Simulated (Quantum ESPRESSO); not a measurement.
# Zone-centre vibrations of CsBr

CsBr, cubic, space group Pm3̄m (No. 221); a = 4.138 Å. Zone-centre modes computed with LDA in Quantum ESPRESSO (a plane-wave cutoff of 653 eV and 6 × 6 × 6 k-points), at the computed lattice constants. Each line is drawn with a width of 4 cm⁻¹, chosen for the plot; the lines are those of transverse modes, and the longitudinal ones of polar modes lie higher.

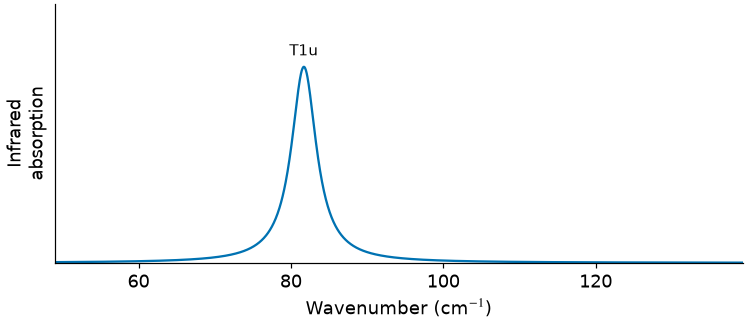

With two atoms in the primitive cell there are 3 optical modes. The two transverse ones lie at 81.7 cm⁻¹; the longitudinal one is lifted by its electric field.

Wall times in the study that this comes from, which may hold more runs than are used here (LDA, CsBr, 2 atoms, k-mesh 6×6×6, cutoff 48 Ry), on shared hosts:

| program | run | hardware | wall time |
| --- | --- | --- | --- |
| Quantum ESPRESSO's pw.x | SCF | 2 MPI ranks of Intel Xeon Platinum 8488C (Sapphire Rapids) | 6 s |
| Quantum ESPRESSO's ph.x | phonons by linear response | 2 MPI ranks of Intel Xeon Platinum 8488C (Sapphire Rapids) | 2.8 min |
| Quantum ESPRESSO's dynmat.x | zone-centre modes, IR and Raman | 1 thread of Intel Xeon Platinum 8488C (Sapphire Rapids) | 0.74 s |

Each time is that of one step. Some steps read the files of earlier runs, which need not all be listed here.

[This study's Quantum ESPRESSO runs used a patched development version (8.0dev).]
